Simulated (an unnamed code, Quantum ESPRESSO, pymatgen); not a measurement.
# TiO2 (Rutile): is the PBE cell converged?, part 2 of 2

The experiment: a structure determination of TiO2 (Rutile) (American Mineralogist 80 448 1995; from the Crystallography Open Database) gives coordinates of symmetry P4_2/mnm and, in the standard setting, a = 4.5922 Å, c = 2.9574 Å, at 300 K. Of 7 other database entries left by a screen for date, conditions and known doubts (one for each paper, copies merged, outliers from papers on other subjects dropped), 7 agree within 0.3 % on the edges; their volumes differ by -0.1 to +0.1 %. The database also has entries of this formula in I4_1/amd, Pbca and Pbcn, which weren't examined. The calculations give a static lattice, without the thermal and zero-point expansion that the measured cell holds, so a cell somewhat smaller than measured can be the better one. Before PBE is judged against this, how far do numerical settings and the program move its result?

Plane-wave DFT relaxations.

So far. Step 5 (PBE, k-mesh 8×8×12): PBE, k-mesh 8×8×12: volume error +2.5 %, against +2.5 % for PBE; the edges move by 0.00 % at most. Step 6 (PBE, norm-conserving): PBE, norm-conserving: volume error +2.4 %, against +2.5 % for PBE; the edges move by 0.03 % at most.

### 7. PBE (QE, GBRV)

Level of this step: DFT, PBE, plane waves, GBRV 1.5 ultrasoft potentials, scalar-relativistic, no spin, cell and ions relaxed at zero pressure, no thermal or zero-point expansion (Quantum ESPRESSO).

PBE is run once more in Quantum ESPRESSO, as an independent check.

pw.in

```
&control
  calculation = 'vc-relax'
  pseudo_dir = './'
  outdir = './tmp'
  disk_io = 'none'
  tstress = .true.
  tprnfor = .true.
  forc_conv_thr = 3.89e-04
  etot_conv_thr = 1.0e-4
  nstep = 60
/
&system
  ibrav = 0
  nat = 6
  ntyp = 2
  ecutwfc = 40
  ecutrho = 240
  occupations = 'smearing'
  smearing = 'fd'
  degauss = 0.00367
/
&electrons
  conv_thr = 3.0e-08
  mixing_beta = 0.4
  electron_maxstep = 120
/
&ions
/
&cell
  press_conv_thr = 0.15
/
ATOMIC_SPECIES
  Ti 47.867 ti_pbe_v1.4.uspp.F.UPF
  O 15.999 o_pbe_v1.2.uspp.F.UPF
CELL_PARAMETERS angstrom
  4.59220000 0.00000000 0.00000000
  0.00000000 4.59220000 0.00000000
  0.00000000 0.00000000 2.95740000
ATOMIC_POSITIONS crystal
  Ti 0.00000000 0.00000000 0.00000000
  Ti 0.50000000 0.50000000 0.50000000
  O 0.30496000 0.30496000 0.00000000
  O 0.19504000 0.80496000 0.50000000
  O 0.69504000 0.69504000 0.00000000
  O 0.80496000 0.19504000 0.50000000
K_POINTS automatic
  6 6 9 0 0 0
```

Launch:

```sh
$ OMP_NUM_THREADS=1 mpirun -n 4 pw.x -nk 4 -in pw.in > pw.x.log
```

The log of the run:

```text
Program PWSCF v.7.5 starts

     This program is part of the open-source Quantum ESPRESSO suite
     for quantum simulation of materials; please cite
         "P. Giannozzi et al., J. Phys.:Condens. Matter 21 395502 (2009);
         "P. Giannozzi et al., J. Phys.:Condens. Matter 29 465901 (2017);
         "P. Giannozzi et al., J. Chem. Phys. 152 154105 (2020);
          URL
     in publications or presentations arising from this work. More details at

[...]
0.00000000   0.00000352   0.00000000            0.00        0.52        0.00
   0.00000000   0.00000000   0.00000246            0.00        0.00        0.36

     Message from routine punch:
     Nothing written, as per user request (disk_io='none')

     [... timings left out ...]
=------------------------------------------------------------------------------=
   JOB DONE.
=------------------------------------------------------------------------------=
[key lines of the parts left out:]
!    total energy              =    -368.45052782 Ry
the Fermi energy is     9.6394 ev
convergence has been achieved in  15 iterations
```

Conventional cell: a = 4.6455 Å (+1.16 %), c = 2.9652 Å (+0.26 %); volume 10.665 Å³ an atom.

PBE (QE, GBRV): volume error +2.6 %, against +2.5 % for PBE; the edges move by 0.05 % at most.

### 8. PBE (QE, PseudoDojo)

Another program, Quantum ESPRESSO, with other potentials tests how much of the PBE result belongs to the implementation.

Edit pw.in of step 7 so:

```diff
@@ -15,4 +15,4 @@
   ntyp = 2
-  ecutwfc = 40
-  ecutrho = 240
+  ecutwfc = 84
+  ecutrho = 336
   occupations = 'smearing'
@@ -32,4 +32,4 @@
 ATOMIC_SPECIES
-  Ti 47.867 ti_pbe_v1.4.uspp.F.UPF
-  O 15.999 o_pbe_v1.2.uspp.F.UPF
+  Ti 47.867 Ti.upf
+  O 15.999 O.upf
 CELL_PARAMETERS angstrom
```

The log of the run:

```text
[banner, memory and clock lines left out]
Program PWSCF v.7.5 starts

          URL

     Message from routine setup:
     using ibrav=0 with symmetry is DISCOURAGED, use correct ibrav instead

     G-vector sticks info

     bravais-lattice index     =            0
     lattice parameter (alat)  =       8.6780  a.u.
     unit-cell volume          =     420.8703 (a.u.)^3
     number of atoms/cell      =            6
[...]
Total force =     0.000112     Total SCF correction =     0.000002

     Computing stress (Cartesian axis) and pressure

          total   stress  (Ry/bohr**3)                   (kbar)     P=        0.21
[...]
0.00000000   0.00000149   0.00000000            0.00        0.22        0.00
   0.00000000   0.00000000   0.00000130            0.00        0.00        0.19

     Message from routine punch:
     Nothing written, as per user request (disk_io='none')

     [... timings left out ...]
[key lines of the parts left out:]
!    total energy              =    -370.42274564 Ry
the Fermi energy is     9.7247 ev
convergence has been achieved in  18 iterations
```

Conventional cell: a = 4.6376 Å (+0.99 %), c = 2.9629 Å (+0.19 %); volume 10.620 Å³ an atom.

PBE (QE, PseudoDojo): volume error +2.2 %, against +2.5 % for PBE; the edges move by 0.13 % at most.

### 9. All runs together

| run | Δa (%) | Δc (%) | c/a | ΔV (%) | wall time |
| --- | --- | --- | --- | --- | --- |
| PBE | +1.12 | +0.21 | 0.6382 | +2.5 | 5.7 s |
| PBE, cutoff 300 eV | +0.93 | +0.10 | 0.6387 | +2.0 | 8.3 s |
| PBE, cutoff 600 eV | +1.12 | +0.21 | 0.6382 | +2.5 | 7.5 s |
| PBE, k-mesh 8×8×12 | +1.12 | +0.21 | 0.6382 | +2.5 | 13 s |
| PBE, norm-conserving | +1.09 | +0.21 | 0.6384 | +2.4 | 32 s |
| PBE (QE, GBRV) | +1.16 | +0.26 | 0.6383 | +2.6 | – |
| PBE (QE, PseudoDojo) | +0.99 | +0.19 | 0.6389 | +2.2 | – |

The measured c/a is 0.6440. The unnamed code times are on 4 threads of Intel Xeon 6975P-C (Granite Rapids), shared host.

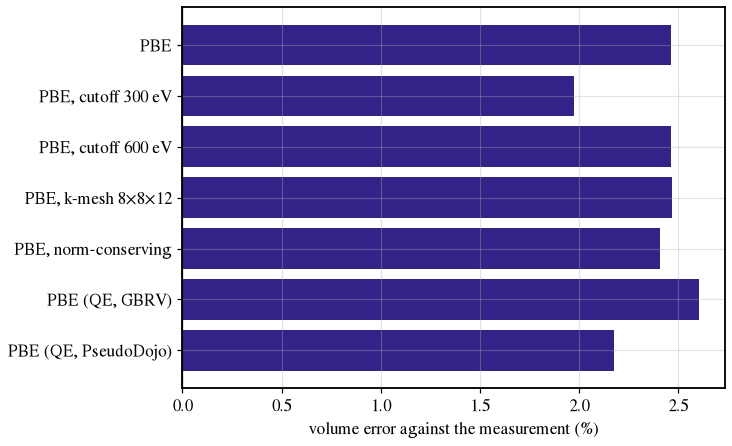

Volume error of each run; bars to the left are cells smaller than measured.

### 10. Summary of results

```
measured volume                  : 10.394 Å³ an atom
PBE, base settings               : 10.651 Å³ an atom (+2.5 %)
range over the runs of the table : +2.0 to +2.6 %
```

**Reading.** Among the runs of the table, settings and programs move the PBE volume by 0.5 points at most (PBE, cutoff 300 eV) and single edges by 0.19 %, against a volume error of +2.5 % in the base run. A denser mesh and a higher cutoff move no edge by more than 0.01 %. Across programs and their potentials the volume differs by +0.1 points (PBE (QE, GBRV)) and -0.3 points (PBE (QE, PseudoDojo)); their own cutoffs and meshes weren't tested, so this compares set-ups and not programs. Thermal and zero-point motion add to the measured volume, from a few tenths of a percent in stiff or open networks to a few percent in soft salts, soft metals and crystals of the lightest elements. A static lattice lacks it, so the fair target lies below the measured volume, by an amount that wasn't calculated. The series held 17 more runs that this account leaves out, of which 6 used unsound settings on purpose. Their results may lie outside the ranges given here.

[Logs are printed without paths, hosts, clocks, repeated set-up lines and the standing remarks that a program may print on its own settings, such as how far it seeks lower states.]

[Hosts, paths, dates, database ids (printed as entryN), source tags and the programs' standing remarks are cut or masked in the printed files.]

[Quantum ESPRESSO's closing line is left out.]
